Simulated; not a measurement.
# Field-gradient calculation of Zn$_{24}$SbO$_{23}$ (part 1 of 4)

System: Zn$_{24}$SbO$_{23}$ (defect cell, 48 atoms in the cell).
Method: DFT, PBE, plane waves, PAW, spin-polarised.

The structure derives from an entry of the Crystallography Open Database.

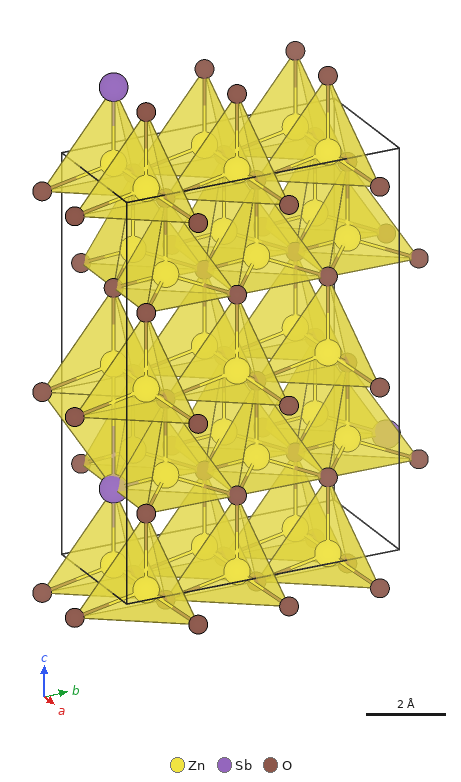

The structure (polyhedral view of the cell of the calculation, seen slightly off an axis; polyhedra are completed across the faces of the cell). An atom can appear more than once, as a periodic image.

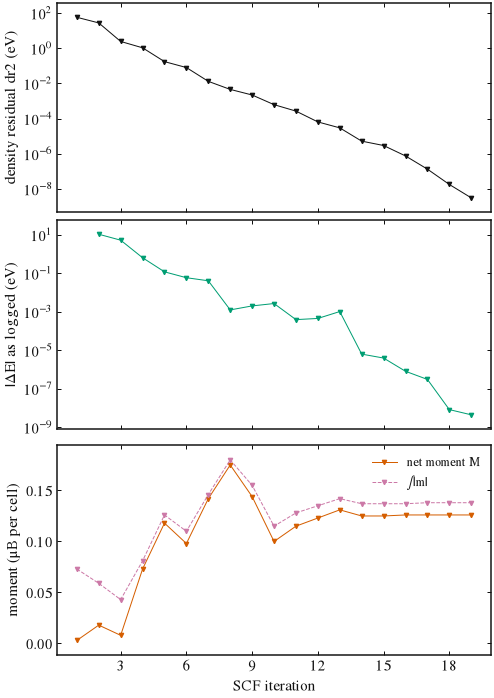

Convergence of the self-consistent field: density residual dr2, size of the energy change and magnetic moment against the SCF iteration. The residual falls at every step. The net moment goes from 0.0 to 0.1 μB per cell.

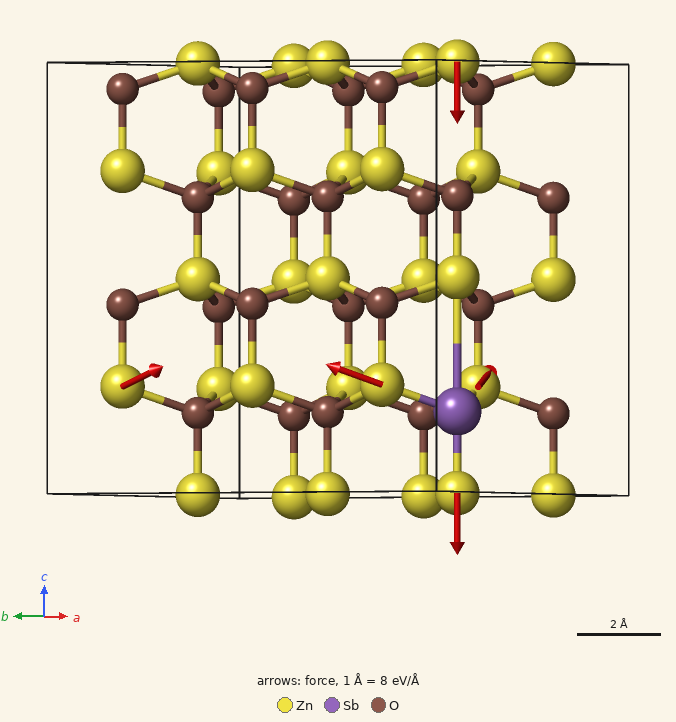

Forces on the atoms as red arrows (ball-and-stick view of the cell of the calculation, seen at an oblique angle); the smallest are left out. The largest act on Zn13 (12.03 eV/Å); Zn7 (11.88 eV/Å); Zn1 (11.87 eV/Å); Zn5 (11.82 eV/Å). Atoms are counted from 1 in the order of the input and aren't labelled in the picture. The geometry is not a stationary point of this energy.

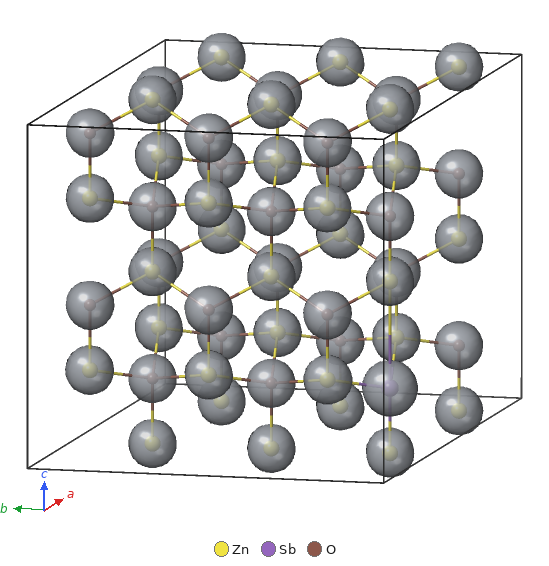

Isosurface of the valence pseudo-density at 1.5 e/Å³ (grey), seen at an oblique angle. Sticks mark near contacts. The outline is the calculation cell. At this value the density breaks into separate islands; it holds about 65 % of the electrons treated as valence (semicore included). It is pinched off along the Zn–O (1.97 Å) and Zn–Sb (1.97 Å) contacts. On the grid the lowest density along these lines, outside the cores, is 0.62 e/Å³ (Zn–O, 1.97 Å) and 1 e/Å³ (Zn–Sb, 1.97 Å). Core electrons are frozen (PAW), so the fields are smoothed inside the atomic spheres.

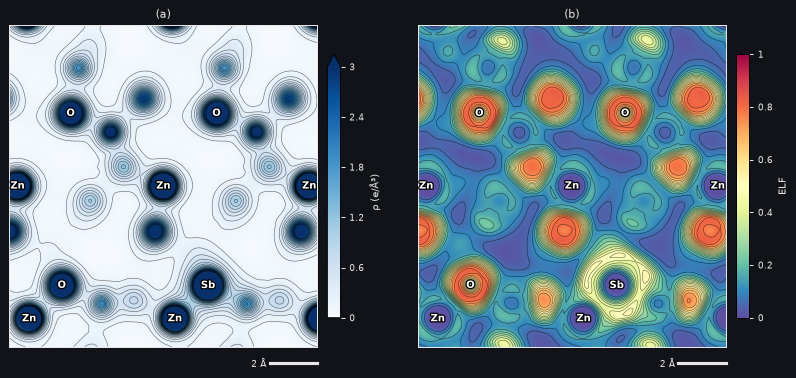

(a) valence electron density; (b) ELF on the (111) plane of the calculation cell. The section cuts through Zn, Sb and O sites. Zn–O (1.98 Å): the density is about 0.59 e/Å³ at the midpoint; the ELF is about 0.25 at the midpoint. Zn–Sb (1.98 Å): ρ is about 1 e/Å³ halfway; the ELF is about 0.40 at the midpoint. Away from the nuclei the density in this plane falls to 0.02 e/Å³ at its lowest.

The input and output of the run follow.

**The input**
```yaml
crystal:
  lattice:
    - [6.498616, 0.0, 0.0]
    - [-4.873962, 8.4419498181, 0.0]
    - [0.0, 0.0, 10.411418]
  atoms:
    - { symbol: Zn, position: [0.1666666666, 0.2222222222, 0.25] }
    - { symbol: Zn, position: [0.1666666666, 0.2222222222, 0.75] }
    - { symbol: Zn, position: [0.1666666666, 0.5555555556, 0.25] }
    - { symbol: Zn, position: [0.1666666666, 0.5555555556, 0.75] }
    - { symbol: Zn, position: [0.1666666666, 0.8888888889, 0.25] }
    - { symbol: Zn, position: [0.1666666666, 0.8888888889, 0.75] }
    - { symbol: Zn, position: [0.6666666666, 0.2222222222, 0.25] }
    - { symbol: Zn, position: [0.6666666666, 0.2222222222, 0.75] }
    - { symbol: Zn, position: [0.6666666666, 0.5555555556, 0.25] }
    - { symbol: Zn, position: [0.6666666666, 0.5555555556, 0.75] }
    - { symbol: Zn, position: [0.6666666666, 0.8888888889, 0.25] }
    - { symbol: Zn, position: [0.6666666666, 0.8888888889, 0.75] }
    - { symbol: Zn, position: [0.3333333334, 0.1111111111, 0.0] }
    - { symbol: Zn, position: [0.3333333334, 0.1111111111, 0.5] }
    - { symbol: Zn, position: [0.3333333334, 0.4444444444, 0.0] }
    - { symbol: Zn, position: [0.3333333334, 0.4444444444, 0.5] }
    - { symbol: Zn, position: [0.3333333334, 0.7777777778, 0.0] }
    - { symbol: Zn, position: [0.3333333334, 0.7777777778, 0.5] }
    - { symbol: Zn, position: [0.8333333334, 0.1111111111, 0.0] }
    - { symbol: Zn, position: [0.8333333334, 0.1111111111, 0.5] }
    - { symbol: Zn, position: [0.8333333334, 0.4444444444, 0.0] }
    - { symbol: Zn, position: [0.8333333334, 0.4444444444, 0.5] }
    - { symbol: Zn, position: [0.8333333334, 0.7777777778, 0.0] }
    - { symbol: Zn, position: [0.8333333334, 0.7777777778, 0.5] }
    - { symbol: Sb, position: [0.3333333334, 0.1111111111, 0.189505], spin: 1.0 }
    - { symbol: O, position: [0.3333333334, 0.1111111111, 0.689505] }
    - { symbol: O, position: [0.3333333334, 0.4444444444, 0.189505] }
    - { symbol: O, position: [0.3333333334, 0.4444444444, 0.689505] }
    - { symbol: O, position: [0.3333333334, 0.7777777778, 0.189505] }
    - { symbol: O, position: [0.3333333334, 0.7777777778, 0.689505] }
    - { symbol: O, position: [0.8333333334, 0.1111111111, 0.189505] }
    - { symbol: O, position: [0.8333333334, 0.1111111111, 0.689505] }
    - { symbol: O, position: [0.8333333334, 0.4444444444, 0.189505] }
    - { symbol: O, position: [0.8333333334, 0.4444444444, 0.689505] }
    - { symbol: O, position: [0.8333333334, 0.7777777778, 0.189505] }
    - { symbol: O, position: [0.8333333334, 0.7777777778, 0.689505] }
    - { symbol: O, position: [0.1666666666, 0.2222222222, 0.439505] }
    - { symbol: O, position: [0.1666666666, 0.2222222222, 0.939505] }
    - { symbol: O, position: [0.1666666666, 0.5555555556, 0.439505] }
    - { symbol: O, position: [0.1666666666, 0.5555555556, 0.939505] }
    - { symbol: O, position: [0.1666666666, 0.8888888889, 0.439505] }
    - { symbol: O, position: [0.1666666666, 0.8888888889, 0.939505] }
    - { symbol: O, position: [0.6666666666, 0.2222222222, 0.439505] }
    - { symbol: O, position: [0.6666666666, 0.2222222222, 0.939505] }
    - { symbol: O, position: [0.6666666666, 0.5555555556, 0.439505] }
    - { symbol: O, position: [0.6666666666, 0.5555555556, 0.939505] }
    - { symbol: O, position: [0.6666666666, 0.8888888889, 0.439505] }
    - { symbol: O, position: [0.6666666666, 0.8888888889, 0.939505] }
magnetization:
  spin_polarized: true
kpoints:
  mp_grid: { grid: [3, 2, 2] }
scf:
  occupations: { method: cold, width: 0.025 }
  eigensolver: { kind: davidson }
  lower_state_search: light
hamiltonian:
  xc: pbe
  pseudopotentials: { kind: paw }
output:
  forces: true
  stress: true
  populations: true
  efg:
    quadrupole_moments_barn: { Zn: 0.122, Sb: -0.543, O: -0.02558 }
    contact_densities: true
  write_density: true
  write_potential: true
  elf: true
  volumetric_format: npy
```

Launch command:
```bash
dft run input.yaml --threads 4 --pin off --max-ram 10240MiB --backend cpu --events-out ev --progress --plain --runs-dir out
```

**The program's output**
```
Sb: output.efg is read without spin–orbit coupling, which moves field gradients at and beside such atoms by some per cent and up to a factor of two; PAW files take it under magnetization.noncollinear and magnetization.spin_orbit
Engine: dft, x86_64-unknown-linux-gnu
Pseudopotentials: kind: paw
Pseudopotential: Zn, paw, valence charge 12, recommended cutoff 420 eV (normal), Zn.paw
Pseudopotential: Sb, paw, valence charge 15, recommended cutoff 420 eV (normal), Sb.paw
Pseudopotential: O, paw, valence charge 6, recommended cutoff 420 eV (normal), O.paw
Functional definition: PBE
  parameter kappa = 0.804
  parameter beta = 0.06672455060314922
  exchange = pbe_x(kappa = kappa, mu = beta*pi^2/3)
  correlation = pbe_c(beta = beta)
Crystal: 48 atoms, lattice volume = 571.181 Å³
Basis set: ecut = 420 eV, 11187 PW (Γ), exchange–correlation on 90×144×144 points (8 copies of the dense FFT grid, shifted against one another)
Bands: 269, of which v1, the nominal top of the filled ones, is band 221 counted from 1 (220 counted from 0)
Symmetry: 1 space group operations
Space group: P1 (ITA 1), of the structure as read, at distance tolerance 8.3e-5 Å
Magnetic group: BNS 1.1 (UNI 1), of the structure as read, at distance tolerance 8.3e-5 Å
k-points: 8 of 12 (time reversal used)
Non-local potential: Zn, projectors of the file, l = 0: 2, l = 1: 2, l = 2: 3, l = 3: 1
Non-local potential: Sb, projectors of the file, l = 0: 2, l = 1: 2, l = 2: 2, l = 3: 2
Non-local potential: O, projectors of the file, l = 0: 2, l = 1: 2, l = 2: 1
PAW form: soft (Blöchl's): semilocal exchange-correlation on the pseudo side does not see the compensation charge
PAW one-centre angular grid: Zn, 590 points (default); XC on 64 Gauss nodes
PAW one-centre angular grid: Sb, 590 points (default); XC on 64 Gauss nodes
PAW one-centre angular grid: O, 110 points (default); XC on 64 Gauss nodes
Initial density: superposition of atomic densities (chi_scale 0.1, normalization cell, long waves kept (reshape's long-wave potential 0.74 eV rms))
Starting moments: Σ|m| = 1 μB on 1 of 48 sites
Initial wavefunctions: pseudopotential atomic-orbital guess
Functional: x = pbe(κ = 0.804, μ = 0.2195149727645171), c = pbe(β = 0.06672455060314922)
iter 1 solved again at ethr=1.31e-2 eV; its pass at ethr=1.00e-1 eV (dr2=5.78e1 eV) is discarded
```

The run behind this (48 atoms in its input) took 2.3 min of wall time on 4 threads of Intel Xeon 6975P-C (Granite Rapids), with a peak memory of 4.1 GiB. The host was shared with other jobs. The program was a development build.
